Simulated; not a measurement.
**Run report: CH4BNSi, single-point calculation**

CH4BNSi, computed with RKS PBE0-D4/def2-TZVPP.

The geometry comes from this level: PBE0-D4/def2-TZVP.

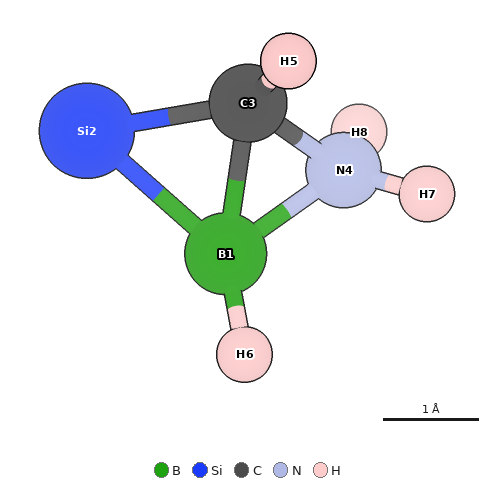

*The structure (ball-and-stick view, seen at a tilt; atoms are numbered from 1 in the order of the input).*

## Input
```yaml
crystal:
  periodic: [false, false, false]
  atoms:
    - {symbol: B, position_ang: [0.443266, -0.611702, 1.224848]}
    - {symbol: Si, position_ang: [-0.873678, 0.576431, 2.040698]}
    - {symbol: C, position_ang: [-0.310900, 0.597092, 0.303190]}
    - {symbol: N, position_ang: [-0.095923, -0.776719, -0.213802]}
    - {symbol: H, position_ang: [0.033740, 1.369188, -0.380344]}
    - {symbol: H, position_ang: [1.595094, -0.875028, 1.399719]}
    - {symbol: H, position_ang: [0.576287, -0.883727, -0.970313]}
    - {symbol: H, position_ang: [-0.936389, -1.303598, -0.398429]}
basis:
  gaussian: {orbitals: def2-TZVPP}
hamiltonian: {xc: pbe0, dispersion: d4}
output: {orbitals: {seedname: orbitals}}
```

Hardware: 2 threads of Arm Neoverse V1, 23 GiB of memory available, shared host.

Run as:
```bash
dft run in.yaml --threads 2 --pin off --events-out ev --progress --plain --max-ram 4352MiB
```

## Output
```
Functional definition: PBE0
  name "PBE0"
  cite "Adamo & Barone, J. Chem. Phys. 110, 6158 (1999) doi:10.1063/1.478522"
  cite "Perdew, Burke & Ernzerhof, Phys. Rev. Lett. 77, 3865 (1996) doi:10.1103/PhysRevLett.77.3865"
  parent pbe
  parameter a = 0.25
  parameter kappa = 0.804
  parameter beta = 0.06672455060314922
  exchange = (1 - a)*pbe_x(kappa = kappa, mu = beta*pi^2/3) + a*exact_x
  correlation = pbe_c(beta = beta)
1031 factors; their error is unknown
mean field evaluation 1: about -11128.7859 eV, gradient 6.1e1 eV
mean field evaluation 2: about -11105.3486 eV, gradient 1.1e2 eV
mean field evaluation 4: about -11137.6175 eV, gradient 6.4e0 eV
mean field evaluation 8: about -11137.7366 eV, gradient 3.6e-1 eV
mean field evaluation 16: about -11137.7368 eV, gradient 7.6e-5 eV
mean field -11137.73679815 eV, -409.3042779030 hartree, gradient 7.6e-5 eV, S^2 0.000000; 0 other end points of the search recorded, 0 dependent functions left out
reference -11137.73682647 eV, -409.3042789435 hartree; 18, 18 occupied and 173, 173 virtual orbitals, 1031 factors
Total energy: -11137.87926864 eV, -409.3095135966 hartree
```

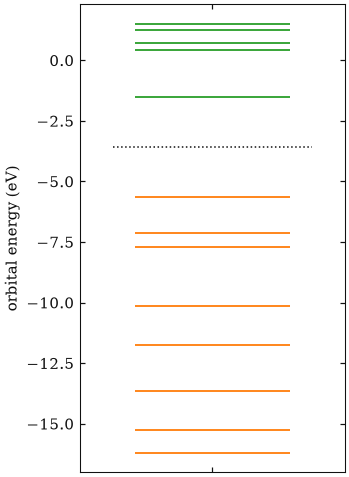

*Orbital energies near the frontier; the dotted line parts filled from empty levels, and levels within 0.02 eV of each other stand side by side.*

Highest filled −5.64 eV, lowest empty −1.51 eV, 4.13 eV apart.

## Summary

- outcome: converged
- total energy: −11137.8793 eV
- mean-field energy: −11137.7368 eV
- dispersion energy: −0.1424 eV
- SCF solution under orbital rotations: stable
- HOMO: −5.64 eV
- LUMO: −1.51 eV
- wall time: 2.9 s (CPU time 5.5 s)
- peak memory: 0.4 GiB
